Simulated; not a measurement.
# Sn2SeS (model structure) sheet: optical absorption, part 2 of 2

A sheet has no bulk dielectric constant, so the results for Sn2SeS (model structure) are given per area. The cell was made here by substitution or stacking, whether or not such a phase is known.

DFT, PBE, plane-wave PAW, default files, scalar-relativistic, independent-particle optical response without local fields.

So far: Set-up; Relaxation.

## 3. Ground state and bands

The self-consistent density comes first; it also tells whether there is a gap, which decides the occupations and the need for a Drude term.

This step: DFT, PBE, plane-wave PAW, default files, scalar-relativistic, ground state.

input.yaml reads:

```yaml
crystal:
  lattice:
    - [4.4133488213, 0.0, 0.0]
    - [0.0, 4.1818810384, 0.0]
    - [0.0, 0.0, 29.8127387099]
  atoms:
    - { symbol: Sn, position: [0.0299105333, 0.0, 0.3633517484] }
    - { symbol: Sn, position: [0.4930804, 0.5, 0.2695098318] }
    - { symbol: Se, position: [0.5841014977, 0.5, 0.3598982699] }
    - { symbol: S, position: [0.0911075691, 0.0, 0.276861179] }
  periodic: [true, true, false]
kpoints:
  mp_grid: { grid: [6, 7, 1] }
  band_path:
    path:
      - [0.0, 0.0, 0.0]
      - [-0.5, 0.0, 0.0]
      - [-0.5, -0.5, 0.0]
      - [0.0, -0.5, 0.0]
      - [0.0, 0.0, 0.0]
      - [-0.5, -0.5, 0.0]
    npoints: 12
scf:
  occupations: { method: fermi_dirac, width: 0.05 }
  n_extra_bands: 8
hamiltonian:
  xc: pbe
  pseudopotentials: { kind: paw }
output:
  forces: true
  stress: true
  populations: true
  write_bands: true
  write_density: true
  write_potential: true
  elf: true
  volumetric_format: npy
```

Run with:

```
dft run input.yaml --threads 4 --pin off --max-ram 8192MiB --backend cpu --events-out ev --progress --plain --runs-dir out
```

Numbers of over 12 decimals in the logs are rounded to 6 here.

Output:

```text
[...]
Crystal: 4 atoms, lattice volume = 550.227 Å³
Basis set: ecut = 420 eV, 10709 PW (Γ), exchange–correlation on 60×60×400 points (8 copies of the dense FFT grid, shifted against one another)
Bands: 33, of which v1, the nominal top of the filled ones, is band 25 counted from 1 (24 counted from 0)
Symmetry: 2 space group operations
[...]
k-points: 16 of 42 (time reversal used)
[...]
SCF iter   1: F=—  HF=-18421.153771 eV  |F-HF|=—  |Δ(HF+E_count)|=         —  Δρ=8.79e-4  dr2=1.10e-2  ethr=1.77e-3  ⟨swp⟩=13.8  Hψ=3627  notcnv=0
[...]
SCF iter   8: F=-18421.152513 eV  HF=-18421.152513 eV  |F-HF|=1.19e-8  |Δ(HF+E_count)|=   2.69e-7  Δρ=2.22e-6  dr2=4.82e-8  ethr=2.00e-10  ⟨swp⟩=25.8  Hψ=5528  notcnv=0
SCF 1 converged in 8 iterations: F = -18421.152513 eV  dr2 = 4.82e-8
[...]
NSCF: frozen V_eff on 61 k-points
SCF converged after 8 iterations
Free energy (F): -18421.152513 eV
[...]
Internal energy: -18421.152513 eV  (E = F + TS)
E sigma→0 (E₀):  -18421.152513 eV
Entropy (-TS):   -0.000000 eV (-0.000 meV/atom)
Fermi energy:    -3.963021 eV
[...]
--- Forces (eV/Å), atoms counted from 1 ---
  atom   1  Sn     0.00525359     0.00000000     0.00619168
  atom   2  Sn    -0.00192676     0.00000000    -0.00916252
  atom   3  Se    -0.00127286     0.00000000     0.00165599
  atom   4  S     -0.00203180     0.00000000     0.00132255
  max |Σ_I F_I| component: 2.22e-5 eV/Å
--- 2D stress c σ (N/m, compression-positive) ---
       -0.037502       0.000000       0.000000
        0.000000      -0.034373       0.000000
        0.000000       0.000000       0.000000
  P = ½ c Tr σ = -0.0359 N/m
--- Band table (eV; the first three rows and the last of 16) ---
  k-point 0: bands = [... 21 lower, -7.5151, -6.2631, -6.2539, -4.9160, -2.8862, -1.4669, -0.6799, -0.4659, ... 4 higher]
  k-point 1: bands = [... 21 lower, -7.2928, -6.2771, -5.8491, -4.9987, -2.7694, -1.3915, -1.1377, -0.7115, ... 4 higher]
  k-point 2: bands = [... 21 lower, -6.8625, -6.1616, -5.3172, -5.1237, -2.6259, -2.3887, -1.7715, -1.3500, ... 4 higher]
  k-point 15: bands = [... 21 lower, -7.6815, -7.5039, -6.2466, -5.9484, -1.2755, -1.0509, -0.1687, 0.0050, ... 4 higher]
  the weakly bound empty levels are not read free of the cell's end (no_gap_told)
--- Löwdin populations: 4 sites ---
  site symbol       q [e]
     0     Sn     13.5875
     1     Sn     13.5447
     2     Se     16.3231
     3      S      6.4071
  spilling = 0.002753 (of n_electrons = 50.000000)
```

The job ended after 14 s (4 threads of Intel Xeon Platinum 8488C (Sapphire Rapids), shared host; peak memory 1.3 GiB; 54 s of CPU time).

Reading the cycles: dr2 is the Hartree energy of the density residual (eV), the measure of convergence; HF is the Harris–Foulkes estimate of the energy, which meets the free energy F at convergence.

Read-outs, printed or worked out from the files:

* free energy: -18421.1525 eV
* Fermi energy: -3.963 eV
* gap by band count: 1.301 eV
* electrons: 50
* symmetry operations: 2
* gap on the path: 1.171 eV
* least direct gap on the path: 1.259 eV

There is a gap, 1.17 eV on the path, so no carriers' term is needed. The cell is left with forces up to 0.01 eV/Å after its relaxation.

Electronic bands along the path, in eV, zero at the Fermi level; v1 is the highest filled band, c1 the lowest empty one:

```csv
point,v4,v3,v2,v1,c1,c2,c3,c4
Γ,-3.55,-2.30,-2.29,-0.95,1.08,2.50,3.28,3.50
X,-2.69,-2.04,-1.12,-0.65,1.08,1.08,1.92,2.31
S,-3.76,-3.75,-2.28,-1.99,2.73,2.98,3.89,4.03
Y,-2.60,-2.23,-1.37,-0.81,0.77,1.14,1.63,2.11
Γ,-3.55,-2.30,-2.29,-0.95,1.08,2.50,3.28,3.50
S,-3.76,-3.75,-2.28,-1.99,2.73,2.98,3.89,4.03
```

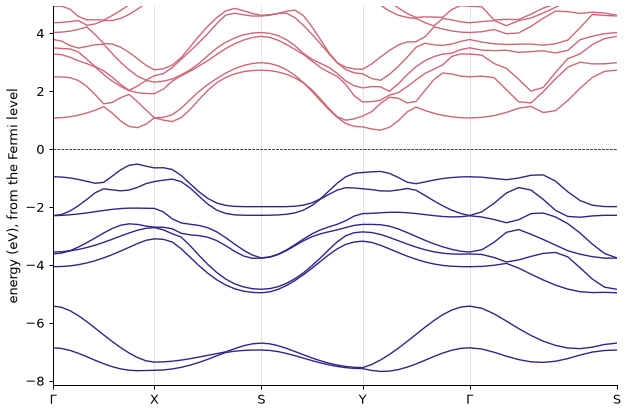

Electronic bands along the path; lines of filled and empty bands in two colours.

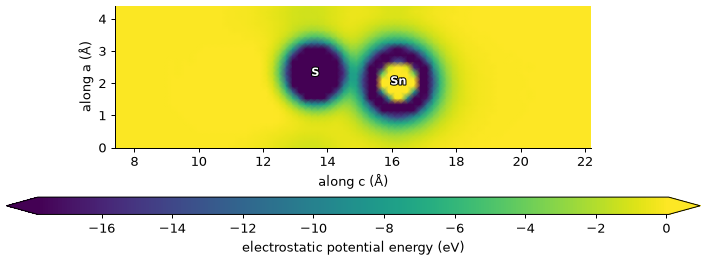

Electrostatic potential energy in the ca plane at fractional y = 0.000, with atoms of Sn and S within 0.2 Å of it. With pseudopotentials it is smooth inside the atoms' cores, unlike the true potential. The map starts off the cell's origin, so that atoms lie inside it. The far vacuum is left out of the map.

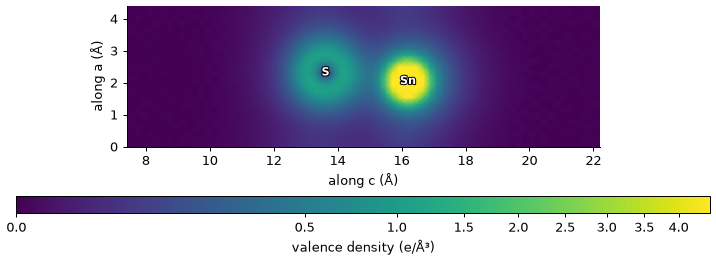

Valence density in the ca plane at fractional y = 0.000, with atoms of Sn and S within 0.2 Å of it. It is the smooth field of the valence electrons, not physical close to the nuclei. The map starts off the cell's origin, so that atoms lie inside it. The colour scale is stretched toward low values. The far vacuum is left out of the map.

## 4. Spectrum

The spectrum is a sum over vertical transitions between filled and empty bands at the fixed density, so many empty bands are needed.

This step: DFT, PBE, plane-wave PAW, default files, scalar-relativistic, independent-particle optical response without local fields.

input.yaml, the sections that differ from step 3:

```yaml
kpoints:
  mp_grid: { grid: [6, 7, 1] }
scf:
  occupations: { method: fixed }
output:
  optics:
    e_range: [0, 10]
    de: 0.05
    sigma: 0.1
    nscf_kmesh: { grid: [12, 12, 1] }
    bands: { spectra_wanted_up_to: 10 }
# crystal, hamiltonian: as in step 3
```

Output:

```text
[...]
Crystal: 4 atoms, lattice volume = 550.227 Å³
Basis set: ecut = 420 eV, 10709 PW (Γ)
Bands: 30, of which v1, the nominal top of the filled ones, is band 25 counted from 1 (24 counted from 0)
Symmetry: 2 space group operations
[...]
k-points: 16 of 42 (time reversal used)
[...]
SCF iter   1: F=—  HF=-18421.155155 eV  |F-HF|=—  |Δ(HF+E_count)|=         —  Δρ=8.16e-4  dr2=9.44e-3  ethr=1.77e-3  ⟨swp⟩=8.0  Hψ=2128  notcnv=0  defer=47
[...]
SCF iter  14: F=-18421.152549 eV  HF=-18421.152549 eV  |F-HF|=7.28e-11  |Δ(HF+E_count)|=  7.28e-12  Δρ=3.37e-9  dr2=1.15e-13  ethr=1.00e-12  ⟨swp⟩=18.1  Hψ=2217  notcnv=0
SCF 1 converged in 14 iterations: F = -18421.152549 eV  dr2 = 1.15e-13
[...]
output.optics: what the bands over the 76 summed would add to eps1, eps2 and the energy-loss function is held between a lower and an upper bound (8 Lanczos steps). eps1, eps2 and their loss function (loss_summed_bands) are given on every row as the summed bands alone make them. Along an axis, on a row where the two bounds hold the loss function to about 1 % of the greater of itself and 0.5 % of |1/eps|, its cell (loss_completed) is given, with the completed eps1 and eps2 that it is formed of (a cell that is left empty reads nan in the table and null in the record). The two bounds hold it so along every axis on all 201 rows up to 10.000 eV. [rest of the remark cut]
SCF converged after 14 iterations
Free energy (F): -18421.152549 eV
[...]
Internal energy: -18421.152549 eV  (E = F + TS)
E sigma→0 (E₀):  -18421.152549 eV
Fermi energy:    -4.609574 eV
[...]
--- Band table (eV; the first three rows and the last of 16) ---
  k-point 0: bands = [... 21 lower, -7.5149, -6.2630, -6.2538, -4.9159, -2.8859, -1.4667 (-1.4667°), -0.6792 (-0.6800°), -0.4657, ... 1 higher]
  k-point 1: bands = [... 21 lower, -7.2927, -6.2770, -5.8490, -4.9986, -2.7691, -1.3913 (-1.3913°), -1.1375 (-1.1374°), -0.7113, ... 1 higher]
  k-point 2: bands = [... 21 lower, -6.8624, -6.1615, -5.3171, -5.1236, -2.6258, -2.3884, -1.7713, -1.3499, ... 1 higher]
  k-point 15: bands = [... 21 lower, -7.6814, -7.5038, -6.2466, -5.9483, -1.2753, -1.0508, -0.1685, 0.0051, ... 1 higher]
  ° read free of the cell's end (the report's vacuum.weakly_bound_levels)
```

Wall time 1.7 min (4 threads); peak memory 2.6 GiB; 6.8 min of CPU time.

This step gave:

| Item | Value |
| --- | --- |
| static polarisability along x | 7.882 Å |
| onset (0.5 % absorbance, or the direct gap if higher) | 1.259 eV |
| strongest absorbance peak | 2.206 eV |
| peak absorbance | 24.60 % |
| least direct gap on the mesh | 1.259 eV |
| bands summed | 76 |
| spectra valid up to | 14.72 eV |
| program's estimate of the k-sum error in Im epsilon | 0.08 % |
| electrons in the f-sum | 20.94 |

The absorbance of the free sheet has structure finer than the step of the table below, so its rows give means over 1 eV, whole bins alone (the curve runs from 0 to 10 eV). Peaks (eV: height): E ∥ x 2.2: 24.6, 2.9: 19.2, 3.5: 16.7, 8.0: 9.81; E ∥ y 2.2: 22.3, 2.9: 19.4, 3.5: 16.7, 7.9: 10.4.

Absorbance of the free sheet against photon energy; means over each step:

```csv
photon energy (eV),E ∥ x (%),E ∥ y (%)
1,1.04,0.528
2,11.9,12.2
3,14.8,15.2
4,11.8,12.5
5,7.96,8.58
6,6.94,7.98
7,7.24,7.04
8,7.45,7.52
9,6.92,6.37
```

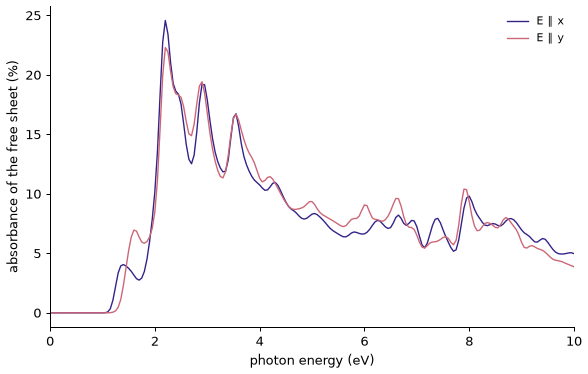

Absorbance of the free sheet, plotted against photon energy.

The Im polarisability per area has structure finer than the step of the table below, so its rows give means over 1 eV, whole bins alone (the curve runs from 0 to 10 eV). Peaks (eV: height): E ∥ x 2.2: 24.0, 2.9: 13.1; E ∥ y 2.2: 21.0, 2.9: 13.2, 3.5: 8.96.

The Im polarisability per area by photon energy; means over each step:

```csv
photon energy (eV),E ∥ x (Å),E ∥ y (Å)
1,1.26,0.603
2,10.7,11.0
3,9.33,9.73
4,5.40,5.76
5,2.75,2.98
6,1.96,2.28
7,1.76,1.72
8,1.58,1.60
9,1.31,1.20
```

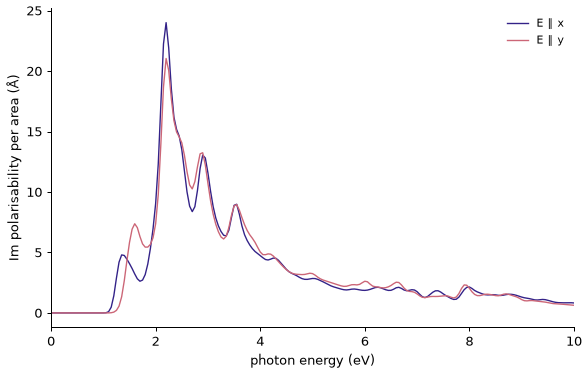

Im polarisability per area, plotted against photon energy.

Re polarisability per area against photon energy:

```csv
photon energy (eV),E ∥ x (Å),E ∥ y (Å)
0.0,7.88,7.94
0.5,8.26,8.29
1.0,10.0,9.77
1.5,9.85,14.3
2.0,18.5,15.7
2.5,-1.20,1.01
3.0,-2.86,-3.53
3.5,-0.929,-0.510
4.0,-2.82,-3.10
4.5,-2.78,-2.70
5.0,-1.91,-2.04
5.5,-1.72,-1.72
6.0,-1.13,-1.32
6.5,-1.02,-1.16
7.0,-1.44,-1.76
7.5,-1.26,-1.04
8.0,-0.922,-1.52
8.5,-1.14,-1.28
9.0,-1.36,-1.59
9.5,-1.31,-1.38
10.0,-1.13,-1.17
```

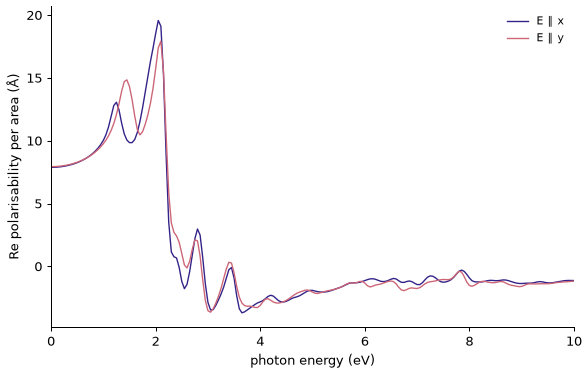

Re polarisability per area against photon energy.

## 5. Static response with local fields

A static field by perturbation theory: the induced potential is included, and the Born charges come with it.

This step: DFT, PBE, plane-wave PAW, default files, scalar-relativistic, static field response by perturbation theory with local fields.

input.yaml: that of step 4 with these lines changed.

```diff
@@ -18,8 +18,2 @@
   pseudopotentials: { kind: paw }
-output:
-  optics:
-    e_range: [0, 10]
-    de: 0.05
-    sigma: 0.1
-    nscf_kmesh: { grid: [12, 12, 1] }
-    bands: { spectra_wanted_up_to: 10 }
+dielectric: {}
```

Output:

```text
[...]
Crystal: 4 atoms, lattice volume = 550.227 Å³
Basis set: ecut = 420 eV, 10709 PW (Γ), exchange–correlation on 60×60×400 points (8 copies of the dense FFT grid, shifted against one another)
Bands: 30, of which v1, the nominal top of the filled ones, is band 25 counted from 1 (24 counted from 0)
Symmetry: 2 space group operations
k-points: 22 of 42 (irreducible under 1 space group operation, time reversal used)
[...]
SCF iter   1: F=—  HF=-18421.154959 eV  |F-HF|=—  |Δ(HF+E_count)|=         —  Δρ=8.15e-4  dr2=9.36e-3  ethr=1.77e-3  ⟨swp⟩=8.0  Hψ=2933  notcnv=0  defer=66
[...]
SCF iter  12: F=-18421.152513 eV  HF=-18421.152513 eV  |F-HF|=1.20e-10  |Δ(HF+E_count)|=  4.84e-10  Δρ=3.17e-8  dr2=6.12e-11  ethr=1.00e-12  ⟨swp⟩=2.4  Hψ=1316  notcnv=0
SCF 1 converged in 12 iterations: F = -18421.152513 eV  dr2 = 6.12e-11
[...]
DFPT response loops at Γ: preconditioner auto → none (the input reference at scf.mixing.eps_inf says where Resta's filter doesn't serve); β = 0.50; Broyden in place of MSR1
── the response to a field inside a basis, on 12×12×1 k-points: an SCF that follows is theirs, and a resumed run solves both again ──
Bands: 26, of which v1, the nominal top of the filled ones, is band 25 counted from 1 (24 counted from 0)
k-points: 36 of 144 (time reversal used)
[...]
Eigensolver: Dense (36 Hₖ)
SCF iter   1: F=—  HF=-18421.135594 eV  |F-HF|=—  |Δ(HF+E_count)|=         —  Δρ=7.37e-5  dr2=2.21e-5  ethr=1.00e-1
[...]
SCF iter   5: F=-18421.135605 eV  HF=-18421.135605 eV  |F-HF|=3.15e-8  |Δ(HF+E_count)|=   1.52e-7  Δρ=2.04e-6  dr2=2.03e-8  ethr=1.33e-9
SCF 1 converged in 5 iterations: F = -18421.135605 eV  dr2 = 2.03e-8
[...]
SCF converged after 12 iterations
Free energy (F): -18421.152513 eV
[...]
Internal energy: -18421.152513 eV  (E = F + TS)
E sigma→0 (E₀):  -18421.152513 eV
Fermi energy:    -4.609659 eV
[...]
--- Band table (eV; the first three rows and the last of 22) ---
  k-point 0: bands = [... 21 lower, -7.5150, -6.2631, -6.2538, -4.9160, -2.8862, -1.4668 (-1.4668°), -0.6801 (-0.6809°), -0.4659, ... 1 higher]
  k-point 1: bands = [... 21 lower, -7.2928, -6.2771, -5.8491, -4.9987, -2.7694, -1.3914 (-1.3914°), -1.1376 (-1.1376°), -0.7115, ... 1 higher]
  k-point 2: bands = [... 21 lower, -6.8625, -6.1616, -5.3172, -5.1237, -2.6259, -2.3887, -1.7714, -1.3500, ... 1 higher]
  k-point 21: bands = [... 21 lower, -7.6815, -7.5039, -6.2466, -5.9484, -1.2754, -1.0510, -0.1686, 0.0050, ... 1 higher]
  ° read free of the cell's end (the report's vacuum.weakly_bound_levels)
--- Dielectric response (ions clamped): 3 representative field directions + reference, inside a basis on a mesh of 144 k-points (Σ response iterations 21) ---
  ε∞ (high-frequency dielectric tensor):
        4.105155     0.000000     0.000554
        0.000000     4.179466     0.000000
        0.000554     0.000000     1.180689
  α∞ (the layer's polarisability for a field applied outside it; Å, Gaussian; ε∞ is over the cell's 29.813 Å):
        7.366739     0.000000     0.001314
        0.000000     7.543036     0.000000
        0.001314     0.000000     0.428671
  Born effective charges Z* (e; rows j = field, columns β = displacement):
    site 0:
         4.47475    0.00000   -0.40936
         0.00000    4.50622    0.00000
         0.01167    0.00000    0.24372
    site 1:
         2.94185    0.00000    0.52663
         0.00000    3.87521    0.00000
        -0.01689    0.00000    0.26926
    site 2:
        -4.16636    0.00000   -0.76577
         0.00000   -4.19998    0.00000
        -0.04622    0.00000   -0.25556
    site 3:
        -3.25024    0.00000    0.64850
         0.00000   -4.18145    0.00000
         0.05144    0.00000   -0.25742
  Z* charge neutrality: 4.956e-3 e pre-enforcement
  solved inside a basis spanned on kpoints, on 12×12×1 k-points, its susceptibility summed on 14×16×2: ε∞ is read to err by 1.9e-2, Z* by 4.2e-2 e (field_mesh: kpoints solves on kpoints); Z* is corrected for what the basis lacks
```

Wall time 1.7 min (4 threads); peak memory 2.5 GiB; 6.6 min of CPU time.

Numbers from this step:

```
static polarisability along x : 7.367 Å
```

Polarisability per area with local fields (Å):

```
7.37 0.00 0.00
0.00 7.54 0.00
0.00 0.00 0.43
```

Diagonal elements. Born, by row:

```csv
atom,Z*xx (e),Z*yy (e),Z*zz (e)
Sn1,4.475,4.506,0.244
Sn2,2.942,3.875,0.269
Se3,-4.166,-4.2,-0.256
S4,-3.25,-4.181,-0.257
```

The principal values of the polarisability per area with local fields are 0.43, 7.37 and 7.54 Å.

## 6. Summary of results

```json
{"gap on the path": "1.17 eV", "least direct gap on the path": "1.26 eV", "static polarisability along x": "7.88 Å", "onset (0.5 % absorbance, or the direct gap if higher)": "1.26 eV", "strongest absorbance peak": "2.21 eV", "peak absorbance": "24.6 %", "static polarisability along x (static response with local fields)": "7.37 Å"}
```

At this level (PBE, independent particles) the Sn2SeS sheet has a static in-plane polarisability of 7.88 Å (7.37 Å with local fields) and absorbs 23.4 % of green light at normal incidence (E ∥ x). The gap is indirect (1.17 eV), so absorption without phonons can begin only at the direct gap of 1.26 eV. Lines 0.1 eV wide carry a tail of absorption under the direct gap, past the threshold already at 1.16 eV. In the base run the highest peak of the absorbance is 24.6 % of normally incident light, at 2.21 eV (E ∥ x, up to 10 eV). With local fields and the functional's kernel the static response is 7.37 against 7.88 for independent particles (-7 %). In the base spectrum excitons and phonon-assisted transitions are missing, and so are local fields; PBE gaps are as a rule too small, which pulls the onset down and the polarisability up. In the base run ε includes the program's bounded estimate of what the bands above those summed add. Spin-orbit coupling is left out although heavy atoms are present. In the base run the cell is 29.8 Å high, and the in-plane polarisability is (ε − 1) times that height over 4π; a run in another cell uses its own height.

[Logs are printed without paths, hosts, clocks, repeated set-up lines and the standing remarks that a program may print on its own settings, such as how far it seeks lower states.]

[Hosts, paths, dates, database ids (printed as entryN), source tags and the programs' standing remarks are cut or masked in the printed files.]
